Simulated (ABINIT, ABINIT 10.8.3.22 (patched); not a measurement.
## How slowly RPA converges: InP (F-43m)

Aim: the RPA correlation energy of InP (F-43m) as bands and response cutoff rise.

Program: ABINIT 10.8.3.22 (patched build). Level of theory: PBE and many-body steps on it, plane waves. Results are calculated unless marked as measured.

The database entry behind the starting cell differs from later determinations by our own check (0.1 to 0.3 % short, probably kX units), so it need not match the best structure at ambient conditions.

## Step 1: The structure

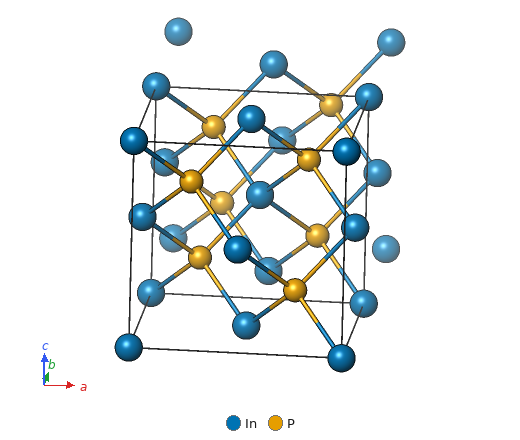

The starting structure, seen slightly off an axis (indium blue, phosphorus orange). 1×2×1 cells are drawn. This picture shows the conventional cell, with its axes. Bonds to atoms that aren't drawn are left out. Some periodic images of atoms are drawn too.

The cell and positions come from the Crystallography Open Database and are kept as given unless a step says otherwise.

## Step 2: Empty states on the mesh, 4×4×4 mesh, 173 bands

This step: ABINIT 10.8.3.22 (patched build); DFT, PBE, plane waves, norm-conserving pseudopotentials.

The sums over transitions need many empty states on a uniform mesh; this step solves for them.

File run.abi:

```
acell 3*1.0 Angstrom
rprim 
  -0.000000000000 2.930500000000 2.930500000000
  2.930500000000 -0.000000000000 2.930500000000
  2.930500000000 2.930500000000 -0.000000000000
ntypat 2
znucl 49 15
natom 2
typat 1 2
xred 
  0.000000000000 0.000000000000 0.000000000000
  0.250000000000 0.250000000000 0.250000000000
pp_dirpath "pseudos"
pseudos "In.upf, P.upf"
ecut 31
ngkpt 4 4 4
nshiftk 1
shiftk 0 0 0
kptopt 1
chksymbreak 0
iscf -2
irdden 1
istwfk *1
nband 173
nbdbuf 14
tolwfr 1e-09
nstep 60
prtvol 0
indata_prefix "in"
outdata_prefix "out"
tmpdata_prefix "tmp"
```

On the command line:

```console
$ abinit run.abi > log
```

Numbers of over 12 decimals in the logs are rounded to 6 here.

What it wrote:

```text
.Version 10.8.3.22 of ABINIT. v10.8.2 released Aug 2026.

 Symmetries : space group F-4 3 m (#216); Bravais cF (face-center cubic)
[... echo of the input left out ...]
== DATASET  1 ==================================================================
-   mpi_nproc: 1, omp_nthreads: -1 (-1 if OMP is not activated)

--- !DatasetInfo
iteration_state: {dtset: 1, }
dimensions: {natom: 2, nkpt: 8, mband: 173, nsppol: 1, nspinor: 1, nspden: 1, mpw: 2826, }
cutoff_energies: {ecut:  31.0, pawecutdg:  -1.0, }
electrons: {nelect:   1.80000000E+01, charge:   0.00000000E+00, occopt:   1.00000000E+00, tsmear:   1.00000000E-02, }

 Real(R)+Recip(G) space primitive vectors, cartesian coordinates (Bohr,Bohr^-1):
 R(1)=  0.0000000  5.5378424  5.5378424  G(1)= -0.0902879  0.0902879  0.0902879
 R(2)=  5.5378424  0.0000000  5.5378424  G(2)=  0.0902879 -0.0902879  0.0902879
 R(3)=  5.5378424  5.5378424  0.0000000  G(3)=  0.0902879  0.0902879 -0.0902879
 Unit cell volume ucvol=  3.3966576E+02 bohr^3
 Angles (23,13,12)=  6.00000000E+01  6.00000000E+01  6.00000000E+01 degrees

 getcut: wavevector=  0.0000  0.0000  0.0000  ngfft=  40  40  40
         ecut(hartree)=     31.000   => boxcut(ratio)=   2.03779

--- Pseudopotential description ------------------------------------------------
- In Generated using ONCVPSP code by D. R. Hamann
- 49.00000  13.00000  171031                  znucl, zion, pspdat
12 -101130 2 -1 1964                          pspcod,pspxc,lmax,lloc,mmax
     nproj     2     2     2
  pspatm : epsatm=   25.32675051
         --- l  ekb(1:nproj) -->
             0   12.954319    1.927713
             1    5.974470    1.008552
             2   -4.045051   -1.239133
 pspatm: atomic psp has been read  and splines computed

- P Generated using ONCVPSP code by D. R. Hamann
- 15.00000   5.00000  171031                  znucl, zion, pspdat
12 -101130 2 -1 1298                          pspcod,pspxc,lmax,lloc,mmax
     nproj     2     2     2
  pspatm : epsatm=    8.05910421
         --- l  ekb(1:nproj) -->
[...]
pspatm: atomic psp has been read  and splines computed

--------------------------------------------------------------------------------

================================================================================
 prteigrs : about to open file out_EIG
 Non-SCF case, kpt    1 (  0.00000  0.00000  0.00000), residuals and eigenvalues=
  1.01E-10  1.22E-10  1.28E-10  1.45E-10  6.60E-10  3.29E-10  1.38E-10  6.11E-10
  9.12E-10  4.58E-10  1.87E-10  3.68E-10  4.46E-10  4.32E-10  1.26E-10  7.55E-10
  1.69E-10  2.60E-10  6.55E-10  2.52E-10  8.78E-11  1.47E-10  7.19E-10  1.17E-10
[...]
1.45E-09  1.18E-08  3.52E-06  5.02E-08  1.02E-04
 -3.5918E-01 -3.5918E-01 -3.5918E-01 -3.5371E-01 -3.5371E-01 -2.5890E-01
  1.6440E-01  1.6440E-01  1.6440E-01  1.9047E-01  3.1464E-01  3.1464E-01
  3.1464E-01  4.7994E-01  5.1030E-01  5.1030E-01  5.7734E-01  5.7734E-01
[...]
4.1480E+00  4.1480E+00  4.1480E+00  4.1575E+00  4.1575E+00  4.1575E+00
  4.1907E+00  4.1907E+00  4.1907E+00  4.2588E+00  4.2588E+00  4.2588E+00
  4.2846E+00  4.2846E+00  4.2846E+00  4.3198E+00  4.3198E+00
 prteigrs : prtvol=0 or 1, do not print more k-points.

--- !ResultsGS
iteration_state: {dtset: 1, }
comment   : Summary of ground state results
lattice_vectors:
- [ -0.0000000,   5.5378424,   5.5378424, ]
- [  5.5378424,  -0.0000000,   5.5378424, ]
- [  5.5378424,   5.5378424,  -0.0000000, ]
lattice_lengths: [   7.83169,    7.83169,    7.83169, ]
lattice_angles: [ 60.000,  60.000,  60.000, ] # degrees, (23, 13, 12)
lattice_volume:   3.3966576E+02
convergence: {deltae:  0.000E+00, res2:  0.000E+00, residm:  9.963E-10, diffor:  0.000E+00, }
etotal    :  -7.33929214E+01
entropy   :   0.00000000E+00
fermie    :   1.64403255E-01
cartesian_stress_tensor: null
pressure_GPa: null
xred      :
- [  0.0000E+00,   0.0000E+00,   0.0000E+00, In]
- [  2.5000E-01,   2.5000E-01,   2.5000E-01,  P]
cartesian_forces: null
force_length_stats: {min: null, max: null, mean: null, }

 Integrated electronic density in atomic spheres:
 ------------------------------------------------
 Atom  Sphere_radius  Integrated_density
[...]
================================================================================

 ----iterations are completed or convergence reached----

 Mean square residual over all n,k,spin=   43.544E-11; max=  99.627E-11
 reduced coordinates (array xred) for    2 atoms
       0.000000000000      0.000000000000      0.000000000000
       0.250000000000      0.250000000000      0.250000000000

 cartesian coordinates (angstrom) at end:
    1      0.000000     0.000000     0.000000
    2      1.465250     1.465250     1.465250
 length scales=  1.889726125908  1.889726125908  1.889726125908 bohr
              =  1.000000000000  1.000000000000  1.000000000000 angstroms
 prteigrs : about to open file out_EIG
 Eigenvalues (hartree) for nkpt=   8  k points:
 kpt#   1, nband=173, wtk=  0.01563, kpt=  0.0000  0.0000  0.0000 (reduced coord)
[...]
4.11992    4.11992    4.11992    4.14379    4.14796    4.14796    4.14796    4.15753
   4.15753    4.15753    4.19069    4.19069    4.19069    4.25881    4.25881    4.25881
   4.28460    4.28460    4.28460    4.31978    4.31984
 prteigrs : prtvol=0 or 1, do not print more k-points.

== END DATASET(S) ==============================================================
================================================================================

 -outvars: echo values of variables after computation  --------
            nband         173
             nkpt           8
          spgroup         216
 [... the other variables as echoed above ...]

 Calculation completed.
```

Wall time 4.6 min (1 MPI rank of Arm Neoverse N1, shared host); peak memory 0.13 GiB.

This step gave:

* gap: 0.7094 eV
* k of the valence top: 0, 0, 0
* k of the conduction bottom: 0, 0, 0
* least direct gap: 0.7094 eV
* k points computed: 8
* lowest point of the top converged band, above the valence top: 108.3982 eV

On this mesh the gap is 0.709 eV.

The density comes from a self-consistent run that is not shown.

## Step 3: RPA energy: 4×4×4 mesh, 33 bands, screening to 43.5 eV

The RPA dielectric matrix is built and inverted for each q.

This step: RPA screening on PBE, plane waves, norm-conserving pseudopotentials.

Edit run.abi of step 2 so:

```diff
@@ -20,10 +20,15 @@
 chksymbreak 0
-iscf -2
-irdden 1
 istwfk *1
-nband 173
-nbdbuf 14
-tolwfr 1e-09
-nstep 60
-prtvol 0
+occopt 1
+irdwfk 1
+optdriver 3
+nband 33
+ecuteps 1.6
+inclvkb 2
+awtr 1
+symchi 1
+gwcalctyp 1
+nfreqre 0
+nfreqim 8
+gwrpacorr 1
 indata_prefix "in"
```

On the command line:

```console
$ abinit run.abi > log
```

What it wrote:

```text
.Version 10.8.3.22 of ABINIT. v10.8.2 released Aug 2026.

 Symmetries : space group F-4 3 m (#216); Bravais cF (face-center cubic)
[... echo of the input left out ...]
== DATASET  1 ==================================================================
-   mpi_nproc: 1, omp_nthreads: -1 (-1 if OMP is not activated)

--- !DatasetInfo
iteration_state: {dtset: 1, }
dimensions: {natom: 2, nkpt: 8, mband: 33, nsppol: 1, nspinor: 1, nspden: 1, mpw: 2826, }
cutoff_energies: {ecut:  31.0, pawecutdg:  -1.0, }
electrons: {nelect:   1.80000000E+01, charge:   0.00000000E+00, occopt:   1.00000000E+00, tsmear:   1.00000000E-02, }

 SCREENING: Calculation of the susceptibility and dielectric matrices

 Based on a program developped by R.W. Godby, V. Olevano, G. Onida, and L. Reining.
 Incorporated in ABINIT by V. Olevano, G.-M. Rignanese, and M. Torrent.
.Using double precision arithmetic ; gwpc =  8

[... cell and pseudopotentials left out ...]
--------------------------------------------------------------------------------

 ==== K-mesh for the wavefunctions ====
 Number of points in the irreducible wedge :     8
[... list of points left out ...]
 Together with 24 symmetry operations and time-reversal symmetry
 yields    64 points in the full Brillouin Zone.

 ==== Q-mesh for the screening function ====
 Number of points in the irreducible wedge :     8
[... list of points left out ...]
 Together with 24 symmetry operations and time-reversal symmetry
 yields    64 points in the full Brillouin Zone.

 setmesh: FFT mesh size selected  =    24x   24x   24
          total number of points  =        13824

 vcoul_init : cutoff-mode = AUXILIARY_FUNCTION
 q-points for optical limit:   1
     1)      0.000010    0.000020    0.000030

- screening: taking advantage of time-reversal symmetry
- Maximum band index for partially occupied states nbvw = 9
- Remaining bands to be divided among processors   nbcw = 24
- Number of bands treated by each node ~24

 Number of electrons calculated from density =   18.0000; Expected =   18.0000
 average of density, n =  0.052993
 r_s =    1.6516
 omega_plasma =   22.2058 [eV]

 calculating chi0 at frequencies [eV] :
  1    0.000000E+00    0.000000E+00
  2    0.000000E+00    1.343289E+03
  3    0.000000E+00    2.404413E+02
[...]
8    0.000000E+00    3.079585E+00
  9    0.000000E+00    5.512287E-01

--------------------------------------------------------------------------------
  q-point number  1        q = ( 0.000000, 0.000000, 0.000000) [r.l.u.]
--------------------------------------------------------------------------------
[... chi0 elements left out ...]
  [... further frequencies ...]

 For q-point:  0.000010 0.000020 0.000030
  dielectric constant =  44.2354
  dielectric constant without local fields =  45.4986

  Average fulfillment of the sum rule on Im[epsilon] for q-point    1 :     40.88  [%]
[... wings left out ...]
  q-point number  2        q = ( 0.250000, 0.000000, 0.000000) [r.l.u.]
--------------------------------------------------------------------------------
[... chi0 elements left out ...]
  [... further frequencies ...]

  Average fulfillment of the sum rule on Im[epsilon] for q-point    2 :     59.41  [%]

 [... 6 further q-points ...]
```

Wall time 18 s (1 MPI rank); peak memory 0.15 GiB.

Numbers from this step:

- ε∞ with local fields, on this mesh, along the program's q direction: 44.24
- the same without local fields: 45.50
- plasma frequency: 22.21 eV
- plane waves in the screening matrix: 27
- RPA correlation energy: -8.428 eV

Local fields lower ε∞ by 3 %. On a Γ-centred mesh this coarse the value itself is usually too large, while a short band sum pulls it down.

## Step 4: RPA energy: 4×4×4 mesh, 62 bands, screening to 70.7 eV

Edit run.abi of step 3 so:

```diff
@@ -24,4 +24,4 @@
 optdriver 3
-nband 33
-ecuteps 1.6
+nband 62
+ecuteps 2.6
 inclvkb 2
```

On the command line:

```console
$ abinit run.abi > log
```

What it wrote:

```text
.Version 10.8.3.22 of ABINIT. v10.8.2 released Aug 2026.

 Symmetries : space group F-4 3 m (#216); Bravais cF (face-center cubic)
[... echo of the input left out ...]
== DATASET  1 ==================================================================
-   mpi_nproc: 1, omp_nthreads: -1 (-1 if OMP is not activated)

--- !DatasetInfo
iteration_state: {dtset: 1, }
dimensions: {natom: 2, nkpt: 8, mband: 62, nsppol: 1, nspinor: 1, nspden: 1, mpw: 2826, }
cutoff_energies: {ecut:  31.0, pawecutdg:  -1.0, }
electrons: {nelect:   1.80000000E+01, charge:   0.00000000E+00, occopt:   1.00000000E+00, tsmear:   1.00000000E-02, }

 SCREENING: Calculation of the susceptibility and dielectric matrices

 Based on a program developped by R.W. Godby, V. Olevano, G. Onida, and L. Reining.
 Incorporated in ABINIT by V. Olevano, G.-M. Rignanese, and M. Torrent.
.Using double precision arithmetic ; gwpc =  8

[... cell and pseudopotentials left out ...]
--------------------------------------------------------------------------------

 ==== K-mesh for the wavefunctions ====
 Number of points in the irreducible wedge :     8
[...]
- Number of bands treated by each node ~53

 Number of electrons calculated from density =   18.0000; Expected =   18.0000
 average of density, n =  0.052993
 r_s =    1.6516
 omega_plasma =   22.2058 [eV]

 calculating chi0 at frequencies [eV] :
  1    0.000000E+00    0.000000E+00
  2    0.000000E+00    1.343289E+03
  3    0.000000E+00    2.404413E+02
[...]
8    0.000000E+00    3.079585E+00
  9    0.000000E+00    5.512287E-01

--------------------------------------------------------------------------------
  q-point number  1        q = ( 0.000000, 0.000000, 0.000000) [r.l.u.]
--------------------------------------------------------------------------------
[... chi0 elements left out ...]
  [... further frequencies ...]

 For q-point:  0.000010 0.000020 0.000030
  dielectric constant =  43.3584
  dielectric constant without local fields =  45.5551

  Average fulfillment of the sum rule on Im[epsilon] for q-point    1 :     64.28  [%]
[... wings left out ...]
  q-point number  2        q = ( 0.250000, 0.000000, 0.000000) [r.l.u.]
--------------------------------------------------------------------------------
[... chi0 elements left out ...]
  [... further frequencies ...]

  Average fulfillment of the sum rule on Im[epsilon] for q-point    2 :     86.60  [%]

 [... 6 further q-points ...]
```

It took 50 s on 1 MPI rank; peak memory 0.2 GiB.

This step gave:

* ε∞ with local fields, on this mesh, along the program's q direction: 43.36
* the same without local fields: 45.56
* plasma frequency: 22.21 eV
* plane waves in the screening matrix: 65
* RPA correlation energy: -13.63 eV

## Step 5: RPA energy: 4×4×4 mesh, 106 bands, screening to 108.8 eV

Edit run.abi of step 4 so:

```diff
@@ -24,4 +24,4 @@
 optdriver 3
-nband 62
-ecuteps 2.6
+nband 106
+ecuteps 4
 inclvkb 2
```

On the command line:

```console
$ abinit run.abi > log
```

What it wrote:

```text
.Version 10.8.3.22 of ABINIT. v10.8.2 released Aug 2026.

 Symmetries : space group F-4 3 m (#216); Bravais cF (face-center cubic)
[... echo of the input left out ...]
== DATASET  1 ==================================================================
-   mpi_nproc: 1, omp_nthreads: -1 (-1 if OMP is not activated)

--- !DatasetInfo
iteration_state: {dtset: 1, }
dimensions: {natom: 2, nkpt: 8, mband: 106, nsppol: 1, nspinor: 1, nspden: 1, mpw: 2826, }
cutoff_energies: {ecut:  31.0, pawecutdg:  -1.0, }
[...]
[... chi0 elements left out ...]
  [... further frequencies ...]

 For q-point:  0.000010 0.000020 0.000030
  dielectric constant =  43.1702
  dielectric constant without local fields =  45.5768

  Average fulfillment of the sum rule on Im[epsilon] for q-point    1 :     87.79  [%]
[... wings left out ...]
  q-point number  2        q = ( 0.250000, 0.000000, 0.000000) [r.l.u.]
--------------------------------------------------------------------------------
[... chi0 elements left out ...]
  [... further frequencies ...]

  Average fulfillment of the sum rule on Im[epsilon] for q-point    2 :    111.71  [%]

 [... 6 further q-points ...]
```

The job ended after 2.5 min (1 MPI rank; peak memory 0.36 GiB).

Numbers from this step:

* ε∞ with local fields, on this mesh, along the program's q direction: 43.17
* the same without local fields: 45.58
* plasma frequency: 22.21 eV
* plane waves in the screening matrix: 137
* RPA correlation energy: -18.38 eV

## Step 6: RPA energy: 4×4×4 mesh, 159 bands, screening to 144.2 eV

Edit run.abi of step 5 so:

```diff
@@ -24,4 +24,4 @@
 optdriver 3
-nband 106
-ecuteps 4
+nband 159
+ecuteps 5.3
 inclvkb 2
```

On the command line:

```console
$ abinit run.abi > log
```

What it wrote:

```text
.Version 10.8.3.22 of ABINIT. v10.8.2 released Aug 2026.

 Symmetries : space group F-4 3 m (#216); Bravais cF (face-center cubic)
[... echo of the input left out ...]
== DATASET  1 ==================================================================
-   mpi_nproc: 1, omp_nthreads: -1 (-1 if OMP is not activated)

--- !DatasetInfo
iteration_state: {dtset: 1, }
dimensions: {natom: 2, nkpt: 8, mband: 159, nsppol: 1, nspinor: 1, nspden: 1, mpw: 2826, }
cutoff_energies: {ecut:  31.0, pawecutdg:  -1.0, }
[...]
[... chi0 elements left out ...]
  [... further frequencies ...]

 For q-point:  0.000010 0.000020 0.000030
  dielectric constant =  43.1676
  dielectric constant without local fields =  45.5849

  Average fulfillment of the sum rule on Im[epsilon] for q-point    1 :    108.09  [%]
[... wings left out ...]
  q-point number  2        q = ( 0.250000, 0.000000, 0.000000) [r.l.u.]
--------------------------------------------------------------------------------
[... chi0 elements left out ...]
  [... further frequencies ...]

  Average fulfillment of the sum rule on Im[epsilon] for q-point    2 :    131.32  [%]

 [... 6 further q-points ...]
```

Elapsed: 5 min, on 1 MPI rank; peak memory 0.5 GiB.

Numbers from this step:

```
ε∞ with local fields, on this mesh, along the program's q direction : 43.17
the same without local fields                                       : 45.58
plasma frequency                                                    : 22.21 eV
plane waves in the screening matrix                                 : 181
RPA correlation energy                                              : -22.00 eV
```

## Step 7: RPA energy: 4×4×4 mesh, 62 bands, screening to 136.1 eV, 2 frequencies

Edit run.abi of step 6 so:

```diff
@@ -24,4 +24,4 @@
 optdriver 3
-nband 159
-ecuteps 5.3
+nband 62
+ecuteps 5
 inclvkb 2
@@ -31,3 +31,3 @@
 nfreqre 0
-nfreqim 8
+nfreqim 2
 gwrpacorr 1
```

On the command line:

```console
$ abinit run.abi > log
```

What it wrote:

```text
.Version 10.8.3.22 of ABINIT. v10.8.2 released Aug 2026.

 Symmetries : space group F-4 3 m (#216); Bravais cF (face-center cubic)
[... echo of the input left out ...]
== DATASET  1 ==================================================================
-   mpi_nproc: 1, omp_nthreads: -1 (-1 if OMP is not activated)

--- !DatasetInfo
iteration_state: {dtset: 1, }
dimensions: {natom: 2, nkpt: 8, mband: 62, nsppol: 1, nspinor: 1, nspden: 1, mpw: 2826, }
cutoff_energies: {ecut:  31.0, pawecutdg:  -1.0, }
[...]
[... chi0 elements left out ...]
  [... further frequencies ...]

 For q-point:  0.000010 0.000020 0.000030
  dielectric constant =  43.0907
  dielectric constant without local fields =  45.5551

  Average fulfillment of the sum rule on Im[epsilon] for q-point    1 :     62.14  [%]
[... wings left out ...]
  q-point number  2        q = ( 0.250000, 0.000000, 0.000000) [r.l.u.]
--------------------------------------------------------------------------------
[... chi0 elements left out ...]
  [... further frequencies ...]

  Average fulfillment of the sum rule on Im[epsilon] for q-point    2 :     85.56  [%]

 [... 6 further q-points ...]
```

The job ended after 66 s (1 MPI rank; peak memory 0.24 GiB).

This step gave:

| Property | Result |
| --- | --- |
| ε∞ with local fields, on this mesh, along the program's q direction | 43.09 |
| the same without local fields | 45.56 |
| plasma frequency | 22.21 eV |
| plane waves in the screening matrix | 169 |
| RPA correlation energy | -14.73 eV |

## Step 8: The rungs together

Times are wall times on 1 MPI rank of Arm Neoverse N1, shared host, good to a factor of about two.

```tsv
bands	cutoff (eV)	plane waves	frequencies	E_c (eV/atom)	time
33	43.5	27	8	-4.214	18 s
62	70.7	65	8	-6.817	50 s
106	108.8	137	8	-9.188	2.5 min
159	144.2	181	8	-11.002	5 min
62	136.1	169	2	-7.367	66 s
```

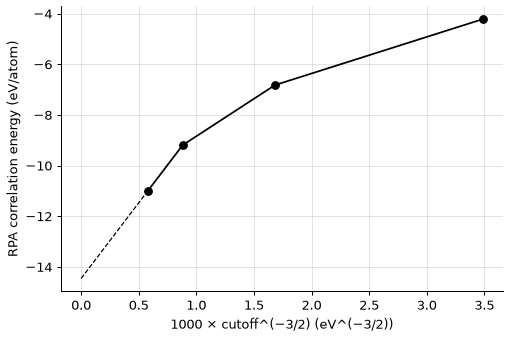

Correlation energy against the cutoff to the power −3/2; dashed, the line to the limit.

## Step 9: Outcome

- 4×4×4 mesh, 33 bands, screening to 43.5 eV: -4.214 eV/atom
- 4×4×4 mesh, 62 bands, screening to 70.7 eV: -6.817 eV/atom
- 4×4×4 mesh, 106 bands, screening to 108.8 eV: -9.188 eV/atom
- 4×4×4 mesh, 159 bands, screening to 144.2 eV: -11.002 eV/atom
- limit by the two highest rungs: -14.45 eV/atom

In words: Rows off the diagonal of bands and cutoff are checks and stay out of the ladder. The energy is still falling: −1.814 eV/atom over the last rung. A line in cutoff^(−3/2) puts the limit near -14.45 eV/atom, 31 % beyond the top rung; the pair below gives -11.80, so the estimate is rough. The value holds the valence electrons of these pseudopotentials alone, on one mesh; differences between structures converge far faster than the total.

[Paths, hosts, dates, memory and timing lines, banners, echoed tables and standing remarks are left out of the program output.]

[Logs are printed without paths, hosts, clocks, repeated set-up lines and the standing remarks that a program may print on its own settings, such as how far it seeks lower states.]

[Runs of the session that timed out or met a known fault of the program may be left out.]

[Hosts, paths, dates, database ids (printed as entryN), source tags and the programs' standing remarks are cut or masked in the printed files.]

[G0W0 gaps are taken among the corrected bands and points alone; a level outside them can change the order at an edge.]

[Where the unnamed code stands beside ABINIT at settings called matched, ABINIT's density can come from a denser mesh and the files from another edition; pairs whose starting gaps differed by over 0.03 eV were left out, so agreement reads better than it is.]
